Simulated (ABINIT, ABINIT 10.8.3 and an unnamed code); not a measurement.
# PbI2 (P-3m1): one GW calculation in two programs

At matched settings, how closely do two programs agree for PbI2 (P-3m1)?

Main program and level: ABINIT 10.8.3 and the unnamed code; PBE and many-body steps on it, plane waves.

### Step 1. The starting structure

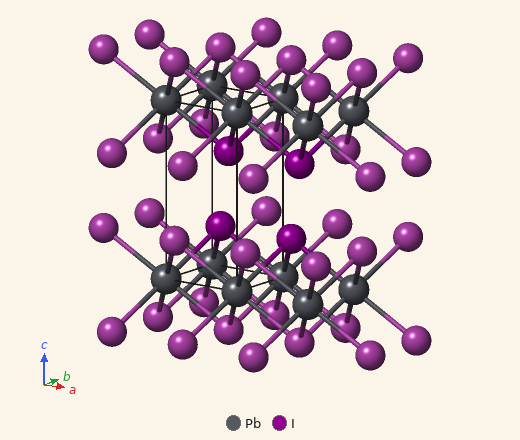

Start, viewed slightly off an axis; lead dark grey, iodine purple. 2×1×1 cells are drawn. Some periodic images of atoms are drawn too.

The cell and positions come from the Crystallography Open Database and are kept as given unless a step says otherwise. Spin-orbit coupling is left out unless a step names it.

### Step 2. Empty states on the mesh, 3×3×2 mesh, 728 bands

This step: ABINIT 10.8.3; DFT, PBE, plane waves, norm-conserving pseudopotentials.

The sums over transitions need many empty states on a uniform mesh; this step solves for them.

Input file run.abi:

```
acell 3*1.0 Angstrom
rprim 
  4.554999999978 0.000000000005 0.000000000000
  -2.277499999993 3.944745714217 0.000000000000
  0.000000000000 0.000000000000 6.977000000000
ntypat 2
znucl 82 53
natom 3
typat 1 2 2
xred 
  0.000000000000 0.000000000000 0.000000000000
  0.333333333333 0.666666666667 0.265000000000
  0.666666666667 0.333333333333 0.735000000000
pp_dirpath "pseudos"
pseudos "Pb.upf, I.upf"
ecut 34
ngkpt 3 3 2
nshiftk 1
shiftk 0 0 0
kptopt 1
chksymbreak 0
iscf -2
irdden 1
istwfk *1
nband 728
nbdbuf 66
tolwfr 1e-09
nstep 60
prtvol 0
indata_prefix "in"
outdata_prefix "out"
tmpdata_prefix "tmp"
```

Command:

```
$ OMP_NUM_THREADS=2 mpirun -n 6 abinit run.abi > log
```

Numbers of over 12 decimals in the logs are rounded to 6 here.

The log of the run:

```text
.Version 10.8.3 of ABINIT. v10.8.2 released Aug 2026.

 Symmetries : space group P-3 m 1 (#164); Bravais hP (primitive hexag.)
[... echo of the input left out ...]
== DATASET  1 ==================================================================
-   mpi_nproc: 6, omp_nthreads: 2 (-1 if OMP is not activated)

--- !DatasetInfo
iteration_state: {dtset: 1, }
dimensions: {natom: 3, nkpt: 6, mband: 728, nsppol: 1, nspinor: 1, nspden: 1, mpw: 8051, }
cutoff_energies: {ecut:  34.0, pawecutdg:  -1.0, }
[...]
6.43866    6.43866    6.44185    6.45098    6.45990    6.45994    6.46713    6.46721
   6.48401    6.55165    6.55542    6.55702    6.56356    6.56532    6.56930    6.58092
 prteigrs : prtvol=0 or 1, do not print more k-points.

== END DATASET(S) ==============================================================
================================================================================

 -outvars: echo values of variables after computation  --------
            nband         728
             nkpt           6
          spgroup         164
 [... the other variables as echoed above ...]

 Calculation completed.
```

Numbers from this step:

* gap: 2.234 eV
* k of the valence top: 0, 0, 0.5
* k of the conduction bottom: 0, 0, 0.5
* least direct gap: 2.234 eV
* k points computed: 6
* lowest point of the top converged band, above the valence top: 159.3616 eV

On this mesh the gap is 2.234 eV.

The density comes from a self-consistent run that is not shown.

### Step 3. Screening, 3×3×2 mesh, 291 bands, screening to 176.9 eV

The RPA dielectric matrix is built and inverted for each q.

This step: RPA screening on PBE, plane waves, norm-conserving pseudopotentials.

Changes to run.abi since step 2:

```diff
@@ -21,10 +21,11 @@
 chksymbreak 0
-iscf -2
-irdden 1
 istwfk *1
-nband 728
-nbdbuf 66
-tolwfr 1e-09
-nstep 60
-prtvol 0
+occopt 1
+irdwfk 1
+optdriver 3
+nband 291
+ecuteps 6.5
+inclvkb 2
+awtr 1
+symchi 1
 indata_prefix "in"
```

Command:

```
$ OMP_NUM_THREADS=1 mpirun -n 16 abinit run.abi > log
```

The log of the run:

```text
.Version 10.8.3 of ABINIT. v10.8.2 released Aug 2026.

 Symmetries : space group P-3 m 1 (#164); Bravais hP (primitive hexag.)
[... echo of the input left out ...]
== DATASET  1 ==================================================================
-   mpi_nproc: 16, omp_nthreads: 1 (-1 if OMP is not activated)

--- !DatasetInfo
iteration_state: {dtset: 1, }
dimensions: {natom: 3, nkpt: 6, mband: 291, nsppol: 1, nspinor: 1, nspden: 1, mpw: 8051, }
cutoff_energies: {ecut:  34.0, pawecutdg:  -1.0, }
electrons: {nelect:   7.20000000E+01, charge:   0.00000000E+00, occopt:   1.00000000E+00, tsmear:   1.00000000E-02, }

 SCREENING: Calculation of the susceptibility and dielectric matrices

 Based on a program developped by R.W. Godby, V. Olevano, G. Onida, and L. Reining.
 Incorporated in ABINIT by V. Olevano, G.-M. Rignanese, and M. Torrent.
.Using double precision arithmetic ; gwpc =  8

[... cell and pseudopotentials left out ...]
--------------------------------------------------------------------------------

 ==== K-mesh for the wavefunctions ====
 Number of points in the irreducible wedge :     6
[... list of points left out ...]
 Together with 12 symmetry operations and time-reversal symmetry
 yields    18 points in the full Brillouin Zone.

 ==== Q-mesh for the screening function ====
 Number of points in the irreducible wedge :     6
[... list of points left out ...]
 Together with 12 symmetry operations and time-reversal symmetry
 yields    18 points in the full Brillouin Zone.

 setmesh: FFT mesh size selected  =    30x   30x   50
          total number of points  =        45000

 vcoul_init : cutoff-mode = AUXILIARY_FUNCTION
 q-points for optical limit:   1
     1)      0.000010    0.000020    0.000030

- screening: taking advantage of time-reversal symmetry
- Maximum band index for partially occupied states nbvw = 36
- Remaining bands to be divided among processors   nbcw = 255
- Number of bands treated by each node ~15

 Number of electrons calculated from density =   72.0000; Expected =   72.0000
 average of density, n =  0.085106
 r_s =    1.4103
 omega_plasma =   28.1407 [eV]

 calculating chi0 at frequencies [eV] :
  1    0.000000E+00    0.000000E+00
  2    0.000000E+00    2.814074E+01

--------------------------------------------------------------------------------
  q-point number  1        q = ( 0.000000, 0.000000, 0.000000) [r.l.u.]
--------------------------------------------------------------------------------
[... chi0 elements left out ...]
 For q-point:  0.000010 0.000020 0.000030
  dielectric constant =   6.0888
  dielectric constant without local fields =   7.5594

  Average fulfillment of the sum rule on Im[epsilon] for q-point    1 :     72.84  [%]
[... wings left out ...]
  q-point number  2        q = ( 0.333333, 0.000000, 0.000000) [r.l.u.]
--------------------------------------------------------------------------------
[... chi0 elements left out ...]
  Average fulfillment of the sum rule on Im[epsilon] for q-point    2 :     76.55  [%]

 [... 4 further q-points ...]
```

This step gave:

```
ε∞ with local fields, on this mesh, along the program's q direction : 6.089
the same without local fields                                       : 7.559
plasma frequency                                                    : 28.14 eV
plane waves in the screening matrix                                 : 651
```

Local fields lower ε∞ by 19 %. On a Γ-centred mesh this coarse the value itself is usually too large, while a short band sum pulls it down.

### Step 4. ABINIT, norm-conserving, Godby-Needs plasmon pole

The self-energy is evaluated for the states that the input lists, and the levels follow from it, in one-shot runs by the linearised quasiparticle equation.

This step: G0W0 on PBE, plane waves, norm-conserving pseudopotentials.

Changes to run.abi since step 3:

```diff
@@ -24,8 +24,17 @@
 irdwfk 1
-optdriver 3
+optdriver 4
 nband 291
+gwcalctyp 0
+ecutsigx 34
+symsigma 1
+nkptgw 2
+kptgw 
+  0.0000000000 0.0000000000 0.5000000000
+  0.0000000000 0.0000000000 0.0000000000
+bdgw 
+  34 39
+  34 39
 ecuteps 6.5
-inclvkb 2
-awtr 1
-symchi 1
+irdscr 1
+ppmodel 1
 indata_prefix "in"
```

The log of the run:

```text
.Version 10.8.3 of ABINIT. v10.8.2 released Aug 2026.

 Symmetries : space group P-3 m 1 (#164); Bravais hP (primitive hexag.)
[... echo of the input left out ...]
== DATASET  1 ==================================================================
-   mpi_nproc: 16, omp_nthreads: 1 (-1 if OMP is not activated)

--- !DatasetInfo
iteration_state: {dtset: 1, }
dimensions: {natom: 3, nkpt: 6, mband: 291, nsppol: 1, nspinor: 1, nspden: 1, mpw: 8051, }
cutoff_energies: {ecut:  34.0, pawecutdg:  -1.0, }
electrons: {nelect:   7.20000000E+01, charge:   0.00000000E+00, occopt:   1.00000000E+00, tsmear:   1.00000000E-02, }

 SIGMA: Calculation of the GW corrections

 Based on a program developped by R.W. Godby, V. Olevano, G. Onida, and L. Reining.
 Incorporated in ABINIT by V. Olevano, G.-M. Rignanese, and M. Torrent.
.Using double precision arithmetic ; gwpc =  8

[... cell and pseudopotentials left out ...]
--------------------------------------------------------------------------------

 ==== K-mesh for the wavefunctions ====
 Number of points in the irreducible wedge :     6
[... list of points left out ...]
 Together with 12 symmetry operations and time-reversal symmetry
 yields    18 points in the full Brillouin Zone.

 ==== Q-mesh for screening function ====
 Number of points in the irreducible wedge :     6
[... list of points left out ...]
 Together with 12 symmetry operations and time-reversal symmetry
 yields    18 points in the full Brillouin Zone.

 vcoul_init : cutoff-mode = AUXILIARY_FUNCTION
 q-points for optical limit:   1
     1)      0.000010    0.000020    0.000030
 setmesh: FFT mesh size selected  =    40x   40x   72
          total number of points  =       115200

 Number of electrons calculated from density =   72.0000; Expected =   72.0000
 average of density, n =  0.085106
 r_s =    1.4103
 omega_plasma =   28.1407 [eV]

 === KS Band Gaps ===
  >>>> For spin  1
   Minimum direct gap =   2.2338 [eV], located at k-point      :   0.0000  0.0000  0.5000
   Fundamental gap    =   2.2338 [eV], Top of valence bands at :   0.0000  0.0000  0.5000
                                       Bottom of conduction at :   0.0000  0.0000  0.5000
 SIGMA fundamental parameters:
 PLASMON POLE MODEL  1
 number of plane-waves for SigmaX                 8051
 number of plane-waves for SigmaC and W            651
 number of plane-waves for wavefunctions          8051
 number of bands                                   291
 number of independent spin polarizations            1
 number of spinorial components                      1
 number of k-points in IBZ                           6
 number of q-points in IBZ                           6
 number of symmetry operations                      12
 number of k-points in BZ                           18
 number of q-points in BZ                           18
 number of frequencies for dSigma/dE                 9
 frequency step for dSigma/dE [eV]                0.25
 number of omega for Sigma on real axis              0
 max omega for Sigma on real axis  [eV]           0.00
 zcut for avoiding poles [eV]                     0.10

 EPSILON^-1 parameters (SCR file):
 dimension of the eps^-1 matrix on file            651
 dimension of the eps^-1 matrix used               651
 number of plane-waves for wavefunctions          8051
 number of bands                                   291
 number of q-points in IBZ                           6
 number of frequencies                               2
 number of real frequencies                          1
 number of imag frequencies                          1

 matrix elements of self-energy operator (all in [eV])

 Perturbative Calculation

--- !SelfEnergy_ee
iteration_state: {dtset: 1, }
kpoint     : [   0.000,    0.000,    0.500, ]
spin       : 1
KS_gap     :    2.234
QP_gap     :    3.097
Delta_QP_KS:    0.863
data: !SigmaeeData |
     Band     E0 <VxcDFT>   SigX SigC(E0)      Z dSigC/dE  Sig(E)    E-E0       E
       34   3.214 -13.619 -16.284   1.677   0.797  -0.255 -14.407  -0.788   2.426
       35   3.214 -13.619 -16.284   1.677   0.797  -0.255 -14.407  -0.788   2.426
       36   3.966 -13.941 -15.803   1.098   0.803  -0.245 -14.554  -0.614   3.352
       37   6.200  -9.978  -6.277  -3.398   0.824  -0.214  -9.729   0.249   6.449
       38   7.163 -10.948  -7.106  -3.396   0.818  -0.222 -10.583   0.365   7.528
       39   7.163 -10.948  -7.106  -3.396   0.818  -0.222 -10.583   0.365   7.528

--- !SelfEnergy_ee
iteration_state: {dtset: 1, }
kpoint     : [   0.000,    0.000,    0.000, ]
spin       : 1
KS_gap     :    3.192
QP_gap     :    4.189
Delta_QP_KS:    0.997
data: !SigmaeeData |
     Band     E0 <VxcDFT>   SigX SigC(E0)      Z dSigC/dE  Sig(E)    E-E0       E
[...]
37   6.445 -10.167  -6.467  -3.372   0.821  -0.217  -9.897   0.270   6.715
       38   7.346 -11.220  -7.300  -3.443   0.816  -0.225 -10.830   0.390   7.736
       39   7.346 -11.220  -7.300  -3.443   0.816  -0.225 -10.830   0.390   7.736

== END DATASET(S) ==============================================================
================================================================================

 -outvars: echo values of variables after computation  --------
           etotal      0.0000000000E+00
            nband         291
             nkpt           6
          spgroup         164
 [... the other variables as echoed above ...]

 Calculation completed.
```

Numbers from this step:

```
G0W0 gap on the points computed              : 3.097 eV
starting gap on the mesh                     : 2.234 eV
k of the valence top                         : 0, 0, 0.5
k of the conduction bottom                   : 0, 0, 0.5
Z at the valence top                         : 0.803
Z at the conduction bottom                   : 0.824
least direct G0W0 gap on the computed points : 3.097 eV
```

The gap on the mesh goes from 2.23 eV to 3.10 eV, a correction of +0.86 eV.

### Step 5. The unnamed code, norm-conserving, Godby-Needs plasmon pole

This step: unnamed code; G0W0 on PBE, plane waves, norm-conserving pseudopotentials.

Now the one-shot GW correction: screening in the RPA, then the self-energy of the levels asked for.

Input file input.yaml:

```yaml
crystal:
  lattice:
    - [4.555, 0.0, 0.0]
    - [-2.2775, 3.9447457142, 0.0]
    - [0.0, 0.0, 6.977]
  atoms:
    - { symbol: Pb, position: [0.0, 0.0, 0.0] }
    - { symbol: I, position: [0.3333333333, 0.6666666667, 0.265] }
    - { symbol: I, position: [0.6666666667, 0.3333333333, 0.735] }
kpoints:
  mp_grid: { grid: [3, 3, 2] }
hamiltonian:
  xc: pbe
  pseudopotentials: { kind: nc, accuracy: stringent }
scf:
  occupations: { method: fixed }
gw:
  n_empty_bands: 255
  ecut_chi: 176.87
  qp_bands: [v2, c2]
  qp_kpoints: [[0.0, 0.0, 0.5], [0.0, 0.0, 0.0]]
  screening: { model: godby_needs }
  pair_densities: pseudo
  plasmon_pole_fit_frequency: 28.1407
basis:
  ecutwfc: 925.19
```

Command:

```
$ dft run input.yaml --threads 16 --pin off --max-ram 29491MiB --backend cpu --events-out ev --progress --plain --runs-dir out
```

The log of the run:

```text
Warning: basis.ecutwfc = 925.19 eV is below the records' recommended 1530 eV, and the density's cutoff is lower with it unless basis.ecutrho_ratio is high enough to keep the records' density cutoff: compare with a run at a higher cutoff
Engine: dft, aarch64-unknown-linux-gnu
Pseudopotentials: kind: nc
Pseudopotential: Pb, nc, valence charge 22, recommended cutoff 1197.300995 eV (normal), Pb.nc.paw (PseudoDojo's, or run here from an input of PseudoDojo's; its table is named by hamiltonian.pseudopotentials.accuracy)
Pseudopotential: I, nc, valence charge 25, recommended cutoff 1530 eV (normal), I.nc.paw (PseudoDojo's, or run here from an input of PseudoDojo's; its table is named by hamiltonian.pseudopotentials.accuracy)
Functional definition: PBE
  parameter kappa = 0.804
  parameter beta = 0.066725
  exchange = pbe_x(kappa = kappa, mu = beta*pi^2/3)
  correlation = pbe_c(beta = beta)
Crystal: 3 atoms, lattice volume = 125.365 Å³
Basis set: ecut = 925.19 eV, 8051 PW (Γ)
Bands: 44, of which v1, the nominal top of the filled ones, is band 36 counted from 1 (35 counted from 0)
Symmetry: 12 space group operations
Space group: P-3m1 (ITA 164), of the structure as read, at distance tolerance 5.0e-5 Å
k-points: 6 of 18
Non-local potential: Pb, projectors of the file, l = 0: 2, l = 1: 2, l = 2: 2, l = 3: 1
Non-local potential: I, projectors of the file, l = 0: 2, l = 1: 2, l = 2: 2, l = 3: 2
Initial density: superposition of atomic densities (chi_scale 0.1, normalization cell, long waves kept (reshape's long-wave potential 0.08 eV rms))
Initial wavefunctions: pseudopotential atomic-orbital guess
Functional: x = pbe(κ = 0.804, μ = 0.219515), c = pbe(β = 0.066725)
SCF iter   1: F=—  HF=-22719.433111 eV  |F-HF|=—  |Δ(HF+E_count)|=         —  Δρ=6.33e-2  dr2=1.82e0  ethr=3.10e-3  ⟨swp⟩=6.3  Hψ=897  notcnv=0  defer=33
preconditioner: auto → Resta (q_TF=auto, 2.487 Å⁻¹)  ε∞=2.3  [insulator: Δε(μ)=1.969 eV  Ē_g=15.227 eV  n_scr=34 (ndim 8)  ℏωp=17.5 eV  f_vac=0.196  ε∞_Penn≈2.3]
SCF iter   2: F=—  HF=-22718.861322 eV  |F-HF|=—  |Δ(HF+E_count)|=   5.72e-1  Δρ=2.21e-2  dr2=1.08e-1  ethr=2.52e-3  ⟨swp⟩=3.5  Hψ=524  notcnv=0  defer=32
SCF iter   3: F=—  HF=-22718.852669 eV  |F-HF|=—  |Δ(HF+E_count)|=   8.65e-3  Δρ=8.49e-3  dr2=1.86e-2  ethr=1.49e-4  ⟨swp⟩=3.0  Hψ=484  notcnv=0  defer=33
SCF iter   4: F=—  HF=-22718.857831 eV  |F-HF|=—  |Δ(HF+E_count)|=   5.16e-3  Δρ=7.97e-4  dr2=7.30e-4  ethr=2.59e-5  ⟨swp⟩=3.0  Hψ=476  notcnv=0  defer=33
SCF iter   5: F=—  HF=-22718.858437 eV  |F-HF|=—  |Δ(HF+E_count)|=   6.06e-4  Δρ=2.31e-4  dr2=4.05e-5  ethr=1.01e-6  ⟨swp⟩=2.0  Hψ=314  notcnv=0  defer=33
SCF iter   6: F=—  HF=-22718.858524 eV  |F-HF|=—  |Δ(HF+E_count)|=   8.71e-5  Δρ=3.82e-5  dr2=1.53e-6  ethr=5.63e-8  ⟨swp⟩=2.0  Hψ=319  notcnv=0  defer=32
SCF iter   7: F=—  HF=-22718.858528 eV  |F-HF|=—  |Δ(HF+E_count)|=   4.18e-6  Δρ=1.87e-5  dr2=2.40e-7  ethr=1.39e-10  ⟨swp⟩=15.7  Hψ=1510  notcnv=0
SCF iter   8: F=-22718.858528 eV  HF=-22718.858528 eV  |F-HF|=2.22e-8  |Δ(HF+E_count)|=   2.68e-7  Δρ=3.87e-6  dr2=1.39e-8  ethr=1.39e-10  ⟨swp⟩=4.5  Hψ=856  notcnv=0
SCF 1 converged in 8 iterations: F = -22718.858528 eV  dr2 = 1.39e-8
NSCF: frozen V_eff on 6 k-points
G₀W₀ screening: q 1/6
[... further progress lines ...]
NSCF: frozen V_eff on 1 k-points
NSCF: frozen V_eff on 1 k-points
SCF converged after 8 iterations
Free energy (F): -22718.858528 eV
Harris-Foulkes:  -22718.858528 eV  (|F-HF|=2.22e-8)
Internal energy: -22718.858528 eV  (E = F + TS)
E sigma→0 (E₀):  -22718.858528 eV
Fermi energy:    6.498797 eV
--- Per-component energies (eV) ---
  E_band       = -3571.607338
  E_kinetic    = 7311.936215
  E_local      = -25577.516294  (includes V_loc(G=0)·N_el)
  E_nonlocal   = 35.928506
  E_hartree    = 8501.156155
  E_xc         = -3080.413547
  E_vxc        = -2344.272954  (∫ρ·V_xc dr)
  E_ewald      = -9909.949564
  E_smearing   = -0.000000  (= −TS)
  E_closure    = 0.000000  (closes the sum)
  Σ components = -22718.858528   (vs F -22718.858528, Δ=0.00e0)
--- Band table (eV; the first three rows and the last of 6) ---
  k-point 0: bands = [... 32 lower, 5.4797, 5.5701, 5.5701, 5.7863, 8.9762, 9.8773, 9.8773, 12.9222, ... 4 higher]
  k-point 1: bands = [... 32 lower, 5.3454, 5.7470, 5.7470, 6.4988, 8.7303, 9.6936, 9.6936, 12.9709, ... 4 higher]
  k-point 2: bands = [... 32 lower, 4.5901, 5.4464, 5.7562, 6.1836, 9.3924, 10.2058, 10.7290, 11.9846, ... 4 higher]
  k-point 5: bands = [... 32 lower, 3.8400, 5.7303, 5.7303, 6.4181, 9.8914, 9.8914, 10.6859, 13.6011, ... 4 higher]
--- G₀W₀: ω_p = 28.1407 eV, 18 q-points, 255 empty bands' worth ---
  eigenvalues of the whole cell's RPA ε∞ on this k-mesh (on a slab, of 1 + 4πα/V) = 4.8324, 6.6124, 6.6124; static W/v taken at q = 0 is 0.164735
  GN-PPA: 3139442/8050699 pairs with Re ω̃² < 0 across q-mesh
  bands read: the sum over 291 bands ends inside a degenerate multiplet in 2 slots, whose members it reads at an even weight; the widest, k=4: bands 291 to 292 (counted from 1) at 1/2 each
    ik  band        ε_KS         Σx   Σc(E_QP)       V_xc       Z   E_QP_lin       E_QP  E_QP is
     0    35      5.5701   -16.4964     2.1117   -13.4448  0.7916     4.6241     4.6301  root
     0    36      5.7863   -16.3530     1.9649   -13.5377  0.7910     4.9321     4.9360  root
     0    37      8.9762    -6.4773    -3.5184   -10.1691  0.8170     9.1498     9.1496  root
     0    38      9.8773    -7.3111    -3.6108   -11.2211  0.8121    10.1770    10.1765  root
     1    35      5.7470   -16.5892     2.0529   -13.6178  0.7931     4.8222     4.8286  root
     1    36      6.4988   -16.1046     1.4104   -13.9395  0.7977     5.7407     5.7441  root
     1    37      8.7303    -6.2833    -3.5430    -9.9795  0.8199     8.8836     8.8834  root
     1    38      9.6936    -7.1165    -3.5556   -10.9487  0.8140     9.9707     9.9702  root
```

It took 14 s on 16 threads; peak memory 2.5 GiB.

The column dr2 measures how far the density is from self-consistency, as an energy; F and HF (Harris–Foulkes) agree once it is small.

This step gave:

- G0W0 gap on the points computed: 3.139 eV
- starting gap on the mesh: 2.232 eV
- Z at the valence top: 0.7977
- Z at the conduction bottom: 0.8199
- k of the valence top: 0, 0, -0.5
- k of the conduction bottom: 0, 0, -0.5
- gap by the linearised equation: 3.143 eV

Against G0W0 in ABINIT (3×3×2 mesh, 291 bands, screening to 176.9 eV, Godby-Needs plasmon pole), the gap moves by +0.042 eV.

(Part 1 of 2 ends here.)

[Paths, hosts, dates, memory and timing lines, banners, echoed tables and standing remarks are left out of the program output.]

[Logs are printed without paths, hosts, clocks, repeated set-up lines and the standing remarks that a program may print on its own settings, such as how far it seeks lower states.]

[Runs of the session that timed out or met a known fault of the program may be left out.]

[Hosts, paths, dates, database ids (printed as entryN), source tags and the programs' standing remarks are cut or masked in the printed files.]

[G0W0 gaps are taken among the corrected bands and points alone; a level outside them can change the order at an edge.]

[Where the unnamed code stands beside ABINIT at settings called matched, ABINIT's density can come from a denser mesh and the files from another edition; pairs whose starting gaps differed by over 0.03 eV were left out, so agreement reads better than it is.]
